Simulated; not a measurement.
# Single-point calculation, with input and output: EuGa₁₅P₁₆ (part 1 of 3)

The run: single-point calculation of EuGa₁₅P₁₆ (defect cell, 32 atoms in the cell). Method and program: DFT PBE+U, scalar-relativistic, plane waves, PAW, Ueff = 6 eV on Eu f, spin-polarised.

The structure derives from a Materials Project entry. It belongs to a series of runs on one base structure; here: search for the state of the open shells. Figures and captions count atoms from 1; the log counts them from 0 in places.

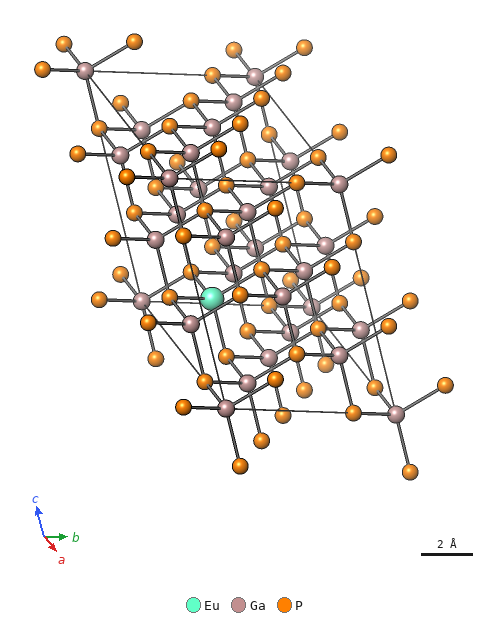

**Figure 1.** The structure (ball-and-stick view of the cell of the calculation, seen at an oblique angle; bonded neighbours outside the cell are drawn too). An atom can appear more than once, as a periodic image. Near neighbours in the periodic cell (some may lie outside the picture): Eu has 4 P at 2.38 Å; Ga has 4 P at 2.38 Å; P has 1 Eu at 2.38 Å and 3 Ga at 2.38 Å; P has 4 Ga at 2.38 Å.

Summary:

```json
{"quantity": "outcome", "value": "converged"}
{"quantity": "electrons treated", "value": "292"}
{"quantity": "free energy", "value": "−77609.5301 eV"}
{"quantity": "Fermi energy", "value": "7.344 eV"}
{"quantity": "gap on the k-point mesh", "value": "0.86 eV"}
{"quantity": "net moment of the cell", "value": "6.00 μB"}
{"quantity": "integrated absolute moment", "value": "6.35 μB"}
{"quantity": "largest force (length of the vector)", "value": "3.528 eV/Å"}
{"quantity": "hardware", "value": "8 threads of Intel Xeon @ 2.50GHz (Skylake/Cascade Lake), 189 GiB of memory available, shared host"}
{"quantity": "wall time", "value": "4.2 min (CPU time 26 min)"}
{"quantity": "peak memory", "value": "1.2 GiB"}
```

Notes:

The k-point mesh is coarse (a preliminary or cheap run), so energies and forces are approximate. The electronic state found may not be the lowest one. The program warns: the state was not tested for a lower one. So coarse a mesh can miss the band edges, so the true gap of this method can be much smaller, or zero. DFT+U on an f shell has many self-consistent states, and spin–orbit coupling is left out here.

Input:
```yaml
crystal:
  lattice:
    - [-5.5051169787, -5.5051169787, -5.5051169787]
    - [-5.5051169787, 5.5051169787, 5.5051169787]
    - [5.5051169787, 5.5051169787, -5.5051169787]
  atoms:
    - { symbol: Eu, position: [0.5, 0.25, 0.25], spin: 6.0 }
    - { symbol: Ga, position: [0.25, 0.25, 0.5] }
    - { symbol: Ga, position: [0.0, 0.25, 0.75] }
    - { symbol: Ga, position: [0.5, 0.75, 0.75] }
    - { symbol: Ga, position: [0.5, 0.5, 0.0] }
    - { symbol: Ga, position: [0.25, 0.5, 0.25] }
    - { symbol: Ga, position: [0.0, 0.5, 0.5] }
    - { symbol: Ga, position: [0.75, 0.5, 0.75] }
    - { symbol: Ga, position: [0.75, 0.25, 0.0] }
    - { symbol: Ga, position: [0.5, 0.0, 0.5] }
    - { symbol: Ga, position: [0.25, 0.0, 0.75] }
    - { symbol: Ga, position: [0.25, 0.75, 0.0] }
    - { symbol: Ga, position: [1.0, 0.75, 0.25] }
    - { symbol: Ga, position: [0.75, 0.75, 0.5] }
    - { symbol: Ga, position: [0.0, 0.0, 0.0] }
    - { symbol: Ga, position: [0.75, 0.0, 0.25] }
    - { symbol: P, position: [0.5, 0.0, 0.25] }
    - { symbol: P, position: [0.25, 0.0, 0.5] }
    - { symbol: P, position: [0.0, 0.0, 0.75] }
    - { symbol: P, position: [0.5, 0.5, 0.75] }
    - { symbol: P, position: [0.5, 0.25, 0.0] }
    - { symbol: P, position: [0.25, 0.25, 0.25] }
    - { symbol: P, position: [0.0, 0.25, 0.5] }
    - { symbol: P, position: [0.75, 0.25, 0.75] }
    - { symbol: P, position: [0.75, 0.0, 0.0] }
    - { symbol: P, position: [0.5, 0.75, 0.5] }
    - { symbol: P, position: [0.25, 0.75, 0.75] }
    - { symbol: P, position: [0.25, 0.5, 0.0] }
    - { symbol: P, position: [0.0, 0.5, 0.25] }
    - { symbol: P, position: [0.75, 0.5, 0.5] }
    - { symbol: P, position: [0.0, 0.75, 0.0] }
    - { symbol: P, position: [0.75, 0.75, 0.25] }
  host:
    lattice:
      - [0.0, 2.7525584894, 2.7525584894]
      - [2.7525584894, 0.0, 2.7525584894]
      - [2.7525584894, 2.7525584894, 0.0]
    atoms:
      - { symbol: Ga, position: [0.0, 0.0, 0.0] }
      - { symbol: P, position: [0.25, 0.25, 0.25] }
basis:
  ecutwfc: 420
  xc_grid: 2
kpoints:
  mp_grid: { grid: [1, 1, 1], shift: [0.0, 0.0, 0.0] }
hamiltonian:
  xc: pbe
  hubbard: { sites: [{ species: Eu, l: f, u_eff: 6.0 }] }
scf:
  occupations: { method: gaussian, width: 0.02 }
output:
  forces: true
  stress: false
  eigenvalues: true
  populations: true
  hubbard: { sites: [{ species: Eu, l: f }] }
magnetization:
  spin_polarized: true
```

Command:
```bash
dft run input.yaml --threads 8 --pin off --max-ram 16384MiB --backend cpu --events-out ev --progress --plain --runs-dir out
```

What the program printed:
```
Eu: projections on atomic orbitals take those of the free atom [Kr 4d10] 4f7 5s2 5p6 5d0 6s2, of charge +0.00 (hamiltonian.pseudopotentials.projection_atoms); the dataset's partial waves leave at most 1.0e-3 of an orbital's norm unspanned inside its sphere
Ga: projections on atomic orbitals take those of the free atom [Ar] 3d10 4s2 4p1, of charge +0.00 (hamiltonian.pseudopotentials.projection_atoms); the dataset's partial waves leave at most 1.1e-6 of an orbital's norm unspanned inside its sphere
P: projections on atomic orbitals take those of the free atom [Ne] 3s2 3p3, of charge +0.00 (hamiltonian.pseudopotentials.projection_atoms); the dataset's partial waves leave at most 1.0e-7 of an orbital's norm unspanned inside its sphere
Engine: dft, x86_64-unknown-linux-gnu
Pseudopotentials: kind: paw
Pseudopotential: Eu, paw, valence charge 17, recommended cutoff 420 eV (normal), Eu.paw
Pseudopotential: Ga, paw, valence charge 13, recommended cutoff 420 eV (normal), Ga.paw
Pseudopotential: P, paw, valence charge 5, recommended cutoff 420 eV (normal), P.paw
Functional definition: PBE
  parameter kappa = 0.804
  parameter beta = 0.06672455060314922
  exchange = pbe_x(kappa = kappa, mu = beta*pi^2/3)
  correlation = pbe_c(beta = beta)
Crystal: 32 atoms, lattice volume = 667.359 Å³
Basis set: ecut = 420 eV, 13067 PW (Γ), exchange–correlation on 128×128×128 points (8 copies of the dense FFT grid, shifted against one another)
Bands: 181, of which v1, the nominal top of the filled ones, is band 146 counted from 1 (145 counted from 0)
Symmetry: 24 space group operations
Space group: I-43m (ITA 217), of the structure as read, at distance tolerance 8.7e-5 Å
Magnetic group: BNS 217.78 (UNI 1580), of the structure as read, at distance tolerance 8.7e-5 Å
k-points: 1
Non-local potential: Eu, projectors of the file, l = 0: 3, l = 1: 2, l = 2: 2, l = 3: 3
Non-local potential: Ga, projectors of the file, l = 0: 2, l = 1: 2, l = 2: 3, l = 3: 1
Non-local potential: P, projectors of the file, l = 0: 2, l = 1: 2, l = 2: 2
PAW form: soft (Blöchl's): semilocal exchange-correlation on the pseudo side does not see the compensation charge
PAW one-centre angular grid: Eu, 590 points (default); XC on 64 Gauss nodes
PAW one-centre angular grid: Ga, 590 points (default); XC on 64 Gauss nodes
PAW one-centre angular grid: P, 110 points (default); XC on 64 Gauss nodes
Initial density: superposition of atomic densities (chi_scale 0.1, normalization cell)
Starting moments: Σ|m| = 6 μB on 1 of 32 sites
Initial wavefunctions: pseudopotential atomic-orbital guess
Functional: x = pbe(κ = 0.804, μ = 0.2195149727645171), c = pbe(β = 0.06672455060314922)
SCF iter   1: F=—  HF=-77614.751941 eV  |F-HF|=—  |Δ(HF+E_count)|=         —  Δρ=8.70e-2 (↑8.70e-2 ↓7.00e-2)  dr2=3.71e1  dr2_m=3.39e1  M=7.984 μB ∫|m|=8.312 μB  β_m=1.00  ethr=3.10e-3  ⟨swp⟩=7.5  Hψ=1381  notcnv=0  defer=22
preconditioner: auto → Resta (q_TF=auto, 2.377 Å⁻¹)  ε∞=4.5  [insulator: Δε(μ)=1.280 eV  Ē_g=13.049 eV  σ=0.020 eV  W_gap=0.67  n_scr=140 (ndim 8)  ℏωp=24.5 eV  f_vac=0.000  D(μ)=78.64/eV (n_scr^D=1060)  ε∞_Penn≈4.5]
spin=Collinear: Resta preconditioning applied to the charge; magnetization (m = ρ↑ − ρ↓) channel mixes plain (no charge-response kernel on spin).
SCF iter   2: F=—  HF=-77601.387486 eV  |F-HF|=—  |Δ(HF+E_count)|=    1.34e1  Δρ=1.97e-2 (↑1.97e-2 ↓1.85e-2)  dr2=1.19e1  dr2_m=3.62e-1  M=7.999 μB ∫|m|=8.150 μB  β_m=1.00  ethr=3.10e-3  ⟨swp⟩=3.0  Hψ=877  notcnv=0  defer=55
SCF iter   3: F=—  HF=-77602.716378 eV  |F-HF|=—  |Δ(HF+E_count)|=    1.33e0  Δρ=2.80e-2 (↑2.80e-2 ↓8.99e-3)  dr2=8.04e0  dr2_m=1.16e0  M=6.000 μB ∫|m|=6.632 μB  β_m=0.30  ethr=3.10e-3  ⟨swp⟩=2.5  Hψ=552  notcnv=0  defer=55
SCF iter   4: F=—  HF=-77607.546871 eV  |F-HF|=—  |Δ(HF+E_count)|=    4.83e0  Δρ=2.29e-2 (↑2.29e-2 ↓8.32e-3)  dr2=8.49e0  dr2_m=5.09e-1  M=8.000 μB ∫|m|=8.132 μB  β_m=1.00  ethr=2.75e-3  ⟨swp⟩=3.5  Hψ=741  notcnv=0  defer=55
SCF iter   5: F=—  HF=-77608.944339 eV  |F-HF|=—  |Δ(HF+E_count)|=    1.40e0  Δρ=2.00e-2 (↑2.00e-2 ↓4.14e-3)  dr2=4.03e0  dr2_m=4.68e-1  M=8.000 μB ∫|m|=8.116 μB  β_m=1.00  ethr=2.75e-3  ⟨swp⟩=2.0  Hψ=665  notcnv=0  defer=55
SCF iter   6: F=—  HF=-77608.641346 eV  |F-HF|=—  |Δ(HF+E_count)|=   3.03e-1  Δρ=1.49e-2 (↑1.49e-2 ↓2.39e-3)  dr2=1.84e0  dr2_m=3.64e-1  M=6.000 μB ∫|m|=6.902 μB  β_m=0.30  ethr=1.38e-3  ⟨swp⟩=3.0  Hψ=729  notcnv=0  defer=55
SCF iter   7: F=—  HF=-77608.898180 eV  |F-HF|=—  |Δ(HF+E_count)|=   2.57e-1  Δρ=1.15e-2 (↑1.15e-2 ↓1.38e-3)  dr2=1.25e0  dr2_m=2.09e-1  M=7.966 μB ∫|m|=8.042 μB  β_m=1.00  ethr=6.32e-4  ⟨swp⟩=2.0  Hψ=542  notcnv=0  defer=55
SCF iter   8: F=—  HF=-77608.961340 eV  |F-HF|=—  |Δ(HF+E_count)|=   6.32e-2  Δρ=7.76e-3 (↑7.76e-3 ↓1.15e-3)  dr2=6.19e-1  dr2_m=7.89e-2  M=7.992 μB ∫|m|=8.082 μB  β_m=1.00  ethr=4.30e-4  ⟨swp⟩=2.0  Hψ=524  notcnv=0  defer=55
SCF iter   9: F=—  HF=-77608.987121 eV  |F-HF|=—  |Δ(HF+E_count)|=   2.58e-2  Δρ=9.05e-3 (↑9.05e-3 ↓2.37e-3)  dr2=7.32e-1  dr2_m=1.54e-1  M=6.000 μB ∫|m|=7.243 μB  β_m=0.30  ethr=2.12e-4  ⟨swp⟩=2.0  Hψ=613  notcnv=0  defer=55
SCF iter  10: F=—  HF=-77609.012375 eV  |F-HF|=—  |Δ(HF+E_count)|=   2.53e-2  Δρ=6.21e-3 (↑6.21e-3 ↓1.95e-3)  dr2=4.61e-1  dr2_m=5.69e-2  M=6.000 μB ∫|m|=7.286 μB  β_m=1.00  ethr=2.12e-4  ⟨swp⟩=1.5  Hψ=419  notcnv=0  defer=55
SCF iter  11: F=—  HF=-77609.040992 eV  |F-HF|=—  |Δ(HF+E_count)|=   2.86e-2  Δρ=5.98e-3 (↑5.98e-3 ↓2.61e-3)  dr2=1.01e-1  dr2_m=1.13e-1  M=6.000 μB ∫|m|=7.750 μB  β_m=1.00  ethr=1.58e-4  ⟨swp⟩=2.0  Hψ=490  notcnv=0  defer=55
SCF iter  12: F=—  HF=-77609.033894 eV  |F-HF|=—  |Δ(HF+E_count)|=   7.10e-3  Δρ=2.13e-3 (↑2.13e-3 ↓1.94e-4)  dr2=4.35e-2  dr2_m=6.77e-3  M=6.000 μB ∫|m|=7.753 μB  β_m=1.00  ethr=3.44e-5  ⟨swp⟩=2.5  Hψ=539  notcnv=0  defer=55
SCF iter  13: F=—  HF=-77609.037795 eV  |F-HF|=—  |Δ(HF+E_count)|=   3.90e-3  Δρ=8.16e-4 (↑8.16e-4 ↓2.04e-4)  dr2=7.57e-3  dr2_m=8.54e-4  M=6.000 μB ∫|m|=7.713 μB  β_m=0.30  ethr=1.49e-5  ⟨swp⟩=1.5  Hψ=453  notcnv=0  defer=55
Mixer restart at iter 13: flushing history
spin-set hold released at iteration 13 (site moments contracting): the magnetisation degrees of freedom join the quasi-Newton model from the next iteration; the mixer history was flushed
SCF iter  14: F=—  HF=-77609.040253 eV  |F-HF|=—  |Δ(HF+E_count)|=   2.46e-3  Δρ=1.26e-3 (↑1.26e-3 ↓1.27e-4)  dr2=1.35e-2  dr2_m=2.82e-3  M=6.000 μB ∫|m|=7.621 μB  β_m=0.25  ethr=2.59e-6  ⟨swp⟩=2.0  Hψ=603  notcnv=0  defer=55
SCF iter  15: F=—  HF=-77609.039936 eV  |F-HF|=—  |Δ(HF+E_count)|=   3.17e-4  Δρ=5.91e-4 (↑5.91e-4 ↓1.42e-4)  dr2=4.04e-3  dr2_m=4.26e-4  M=6.000 μB ∫|m|=7.704 μB  β_m=0.19  ethr=2.59e-6  ⟨swp⟩=2.0  Hψ=602  notcnv=0  defer=55
SCF iter  16: F=—  HF=-77609.040585 eV  |F-HF|=—  |Δ(HF+E_count)|=   6.49e-4  Δρ=1.96e-4 (↑1.96e-4 ↓9.79e-5)  dr2=4.84e-4  dr2_m=5.41e-5  M=6.000 μB ∫|m|=7.686 μB  β_m=0.38  ethr=1.38e-6  ⟨swp⟩=2.0  Hψ=507  notcnv=0  defer=55
SCF iter  17: F=—  HF=-77609.041283 eV  |F-HF|=—  |Δ(HF+E_count)|=   6.98e-4  Δρ=5.62e-5 (↑5.62e-5 ↓3.13e-5)  dr2=4.41e-5  dr2_m=3.85e-6  M=6.000 μB ∫|m|=7.680 μB  β_m=0.43  ethr=1.66e-7  ⟨swp⟩=2.0  Hψ=600  notcnv=0  defer=55
SCF iter  18: F=—  HF=-77609.041666 eV  |F-HF|=—  |Δ(HF+E_count)|=   3.83e-4  Δρ=1.89e-5 (↑1.89e-5 ↓7.33e-6)  dr2=1.40e-6  dr2_m=9.45e-7  M=6.000 μB ∫|m|=7.677 μB  β_m=0.57  ethr=1.51e-8  ⟨swp⟩=2.5  Hψ=629  notcnv=0  defer=55
SCF iter  19: F=—  HF=-77609.041667 eV  |F-HF|=—  |Δ(HF+E_count)|=   1.08e-6  Δρ=5.16e-6 (↑5.16e-6 ↓1.59e-6)  dr2=3.23e-7  dr2_m=4.79e-8  M=6.000 μB ∫|m|=7.678 μB  β_m=0.78  ethr=4.78e-10  ⟨swp⟩=2.5  Hψ=616  notcnv=0  defer=55
SCF iter  20: F=—  HF=-77609.041667 eV  |F-HF|=—  |Δ(HF+E_count)|=   1.04e-7  Δρ=7.40e-6 (↑7.40e-6 ↓7.28e-7)  dr2=5.07e-7  dr2_m=7.66e-8  M=6.000 μB ∫|m|=7.677 μB  β_m=0.68  ethr=1.11e-10  ⟨swp⟩=2.0  Hψ=600  notcnv=0  defer=55
SCF iter  21: F=-77609.041667 eV  HF=-77609.041667 eV  |F-HF|=1.19e-9  |Δ(HF+E_count)|=   2.17e-8  Δρ=3.05e-7 (↑3.05e-7 ↓2.49e-7)  dr2=3.53e-9  dr2_m=4.37e-11  M=6.000 μB ∫|m|=7.678 μB  ethr=3.42e-11  ⟨swp⟩=14.5  Hψ=2204  notcnv=0
SCF 1 converged in 21 iterations: F = -77609.041667 eV  dr2 = 3.53e-9
  greatest PAW one-centre occupation: 1.002 electrons in one spin orbital (limit 2), on the Eu atom at site 0 (counted from 0), in its partial waves of l = 0
Symmetry: 6 space group operations
Initial density: read from a saved state, or passed on in memory by an earlier SCF of this step, an earlier step, the calling program or the single point that the run made first
Starting moments: Σ|m| = 6 μB on 1 of 32 sites; this step starts from the density that it was given
iter 1 solved again at ethr=1.40e-11 eV; its pass at ethr=3.42e-7 eV (dr2=4.08e-8 eV) is discarded
```
